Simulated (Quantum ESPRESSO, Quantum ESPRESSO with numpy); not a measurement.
## BP: electron mobility, acoustic against temperature, fitted and tested on a withheld row

System: BP, 1 B and 1 P in the cell, space group F-43m. Cell as run: a = 3.209, b = 3.209, c = 3.209 Å, angles 60.0, 60.0, 60.0°, 2 atoms. From the study “What limits the mobility in BP”.

Method: DFT LDA, scalar-relativistic, plane waves, GBRV ultrasoft pseudopotentials (Quantum ESPRESSO 7.5). Settings shared by all rows: cutoff 40 Ry, fixed occupations. Two models stand side by side: the polaron model dresses the carrier and counts polar modes alone, while the relaxation-time model keeps the bare mass and adds acoustic and impurity scattering, so their mobilities need not agree. Hellwarth's formula also reads low where kT is well under the phonon energy, by about 3kT/2ħω. These are closed-form models on parabolic, isotropic bands, good for trends. They leave out intervalley, optical deformation and piezoelectric scattering, so where polar coupling is weak the mobilities can be several times too high, for holes up to ten times. Semilocal functionals usually give gaps that are too small, and light masses that are too light along with them.

Models at n = N_ionised = 1e16 cm^-3; no intervalley or optical deformation scattering.

Computed values, one withheld:

```tsv
temperature (K)	electron mobility, acoustic (cm²/Vs)
100	20100
150	11000
200	7120
300	3870
400	2520
500	1800
700	?
```

Choose a law, fit it, and give the withheld electron mobility, acoustic (temperature = 700 K).

**Law.** Phonon-limited mobilities often follow a power of the temperature over a limited range, a straight line of ln μ against ln T. Only rows from 200 K up are used. In symbols, ln μ = c0 + c1 ln T, with electron mobility, acoustic in cm²/Vs.

**Fit.** Least squares on 4 rows: the means are 5.80205 for ln T and 8.1148 for ln μ; the sums about the means are Sxx = 0.469506 and Sxy = -0.704217. So c1 = Sxy/Sxx = -1.4999 and c0 = 8.1148 − c1 × 5.80205 = 16.817.

```tsv
temperature (K)	ln T	ln μ	computed	fit	computed − fit
200	5.2983	8.8707	7120	7115.8	4.2
300	5.7038	8.2610	3870	3873.3	-3.3
400	5.9915	7.8320	2520	2515.8	4.2
500	6.2146	7.4955	1800	1800.3	-0.3
```

The exponent is c1 = -1.5, so μ goes as T^-1.5 over this range. This recovers the T^(−3/2) law that the deformation-potential formula has built in.

**Prediction.** At temperature = 700 K, ln T = 6.5511, the fit gives ln μ = 6.9910, so the law predicts 1086.8 cm²/Vs. The computed value is 1090 cm²/Vs, 3.2 above the prediction. The row lies beyond the fitted rows, so this is an extrapolation.

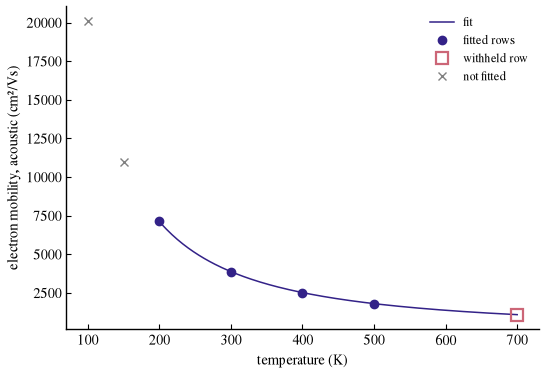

The rows, the fitted law and the withheld row.

Wall times in the study that this comes from, which may hold more runs than are used here (LDA, BP, 2 atoms, cutoff 40 Ry), on shared hosts:

| program | run | k-mesh | dense mesh | hardware | runs | wall time |
| --- | --- | --- | --- | --- | --- | --- |
| Quantum ESPRESSO's pw.x | SCF | 6×6×6 | – | 4 MPI ranks of Intel Xeon Platinum 8375C at 2.90GHz (Ice Lake) | 1 | 1.5 s |
| Quantum ESPRESSO's pw.x | SCF | 10×10×10 | – | 4 MPI ranks of Intel Xeon Platinum 8375C at 2.90GHz (Ice Lake) | 1 | 2.4 s |
| Quantum ESPRESSO's pw.x | states at fixed density | 22×22×22 | 22×22×22 | 4 MPI ranks of Intel Xeon Platinum 8375C at 2.90GHz (Ice Lake) | 1 | 12 s |
| Quantum ESPRESSO's pw.x | bands at fixed density | – | – | 4 MPI ranks of Intel Xeon Platinum 8375C at 2.90GHz (Ice Lake) | 10 | 1.3 to 4.4 s each |
| Quantum ESPRESSO's pw.x | SCF | 8×8×8 | – | 4 MPI ranks of Intel Xeon Platinum 8375C at 2.90GHz (Ice Lake) | 4 | 1.9 to 2.5 s each |
| Quantum ESPRESSO's pw.x | relaxation of atoms | 8×8×8 | – | 4 MPI ranks of Intel Xeon Platinum 8375C at 2.90GHz (Ice Lake) | 2 | 4.3 to 4.5 s each |
| Quantum ESPRESSO's ph.x | phonons by linear response | 10×10×10 | – | 4 MPI ranks of Intel Xeon Platinum 8375C at 2.90GHz (Ice Lake) | 1 | 11 s |
| Quantum ESPRESSO's dynmat.x | zone-centre modes, IR and Raman | 10×10×10 | – | 1 thread of Intel Xeon Platinum 8375C at 2.90GHz (Ice Lake) | 2 | 0.56 s each |

Each time is that of one step. Some steps read the files of earlier runs, which need not all be listed here.

[Launcher and loader lines and one remark on files are left out of these logs.]

[Logs are printed without paths, hosts, clocks, repeated set-up lines and the standing remarks that a program may print on its own settings, such as how far it seeks lower states.]

[Hosts, paths, dates, database ids (printed as entryN), source tags and the programs' standing remarks are cut or masked in the printed files.]
